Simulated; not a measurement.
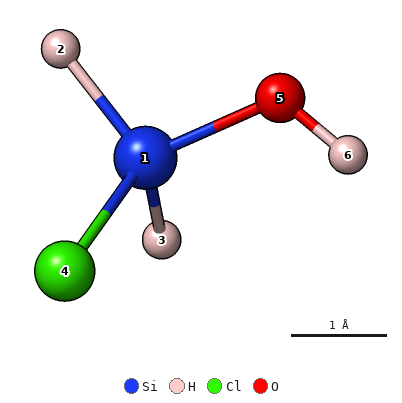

*The structure (ball-and-stick view, seen at a tilt; atoms are numbered from 1 in the order of the input).*

Bond lengths as drawn: Cl–Si 2.06 Å, H–O 0.96 Å, H–Si 1.47 to 1.48 Å and O–Si 1.63 Å.

# Run report: SiH3ClO, single-point calculation

The run: single-point calculation of SiH3ClO. Method and program: RKS wB97M-V/def2-TZVPP.

The geometry comes from this level: PBE0-D4/def2-TZVP.

Input
```yaml
crystal:
  periodic: [false, false, false]
  atoms:
    - {symbol: Si, position_ang: [-0.573216, 1.132460, -1.297537]}
    - {symbol: H, position_ang: [-1.629398, 0.358439, -0.620440]}
    - {symbol: H, position_ang: [-1.114446, 2.119896, -2.259455]}
    - {symbol: Cl, position_ang: [0.580593, -0.159192, -2.403933]}
    - {symbol: O, position_ang: [0.299031, 1.843371, -0.114580]}
    - {symbol: H, position_ang: [1.046309, 2.390573, -0.361041]}
basis:
  gaussian: {orbitals: def2-TZVPP}
hamiltonian: {xc: {name: wB97M-V}}
```

Run on 4 threads of Intel Xeon @ 2.50GHz, 180 GiB of memory available, shared host.

Launched with:
```bash
dft run in.yaml --threads 4 --pin off --events-out ev --progress --plain --max-ram 9574MiB
```

The program's output
```
Functional definition: wB97M-V
  name "wB97M-V"
  cite "Mardirossian & Head-Gordon, J. Chem. Phys. 144, 214110 (2016) doi:10.1063/1.4952647"
  cite "Becke, J. Chem. Phys. 107, 8554 (1997) doi:10.1063/1.475007"
  cite "Vydrov & Van Voorhis, J. Chem. Phys. 133, 244103 (2010) doi:10.1063/1.3521275"
  # Of w^i u^j: cxij and so on, Table III.
  parameter omega = 0.3/bohr
  parameter cx = 0.15
  parameter cx01 = 1.007
  parameter cx10 = 0.259
  parameter css00 = 0.443
  parameter css04 = -1.437
  parameter css10 = -4.535
  parameter css20 = -3.390
  parameter css43 = 4.278
  parameter cos00 = 1.000
  parameter cos10 = 1.358
  parameter cos20 = 2.924
  parameter cos21 = -8.812
  parameter cos60 = -1.390
  parameter cos61 = 9.142
  parameter b = 6.0
  parameter c = 0.01
  gx(w, u) = 1 - cx + cx01*u + cx10*w
  gss(w, u) = css00 + css04*u^4 + css10*w + css20*w^2 + css43*w^4*u^3
  gos(w, u) = cos00 + cos10*w + (cos20 + cos21*u)*w^2 + (cos60 + cos61*u)*w^6
  exchange = spin_sum(e_x_unif_sr(omega)*gx(b97_w, b97_u_x)) + cx*exact_x_sr(omega) + exact_x_lr(omega)
  correlation = spin_sum(e_c_pw_mod_same_spin*gss(b97_w, b97_u_same))
      + integral(e_c_pw_mod_opposite_spin*gos(b97_w_opposite, b97_u_opposite)) + vv10(b, c)
929 factors; their error is unknown
183 factors; integrals over basis functions are off by at most 2.3e-5 eV
mean field evaluation 1: about -22495.1041 eV, gradient 4.6e1 eV
mean field evaluation 2: about -22494.0839 eV, gradient 5.4e1 eV
mean field evaluation 4: about -22498.5281 eV, gradient 1.2e0 eV
mean field evaluation 8: about -22498.5584 eV, gradient 1.7e-1 eV
mean field evaluation 16: about -22498.5584 eV, gradient 2.0e-5 eV
mean field -22498.55840468 eV, -826.8067713013 hartree, gradient 2.0e-5 eV, S^2 0.000000; 0 other end points of the search recorded, 0 dependent functions left out
reference -22498.55844520 eV, -826.8067727905 hartree; 21, 21 occupied and 136, 136 virtual orbitals, 929 factors
Total energy: -22498.55844520 eV, -826.8067727905 hartree
```

Key numbers

- outcome: converged
- total energy: −22498.5584 eV
- SCF solution under orbital rotations: stable
- wall time: 5.5 s (CPU time 18 s)
- peak memory: 0.52 GiB
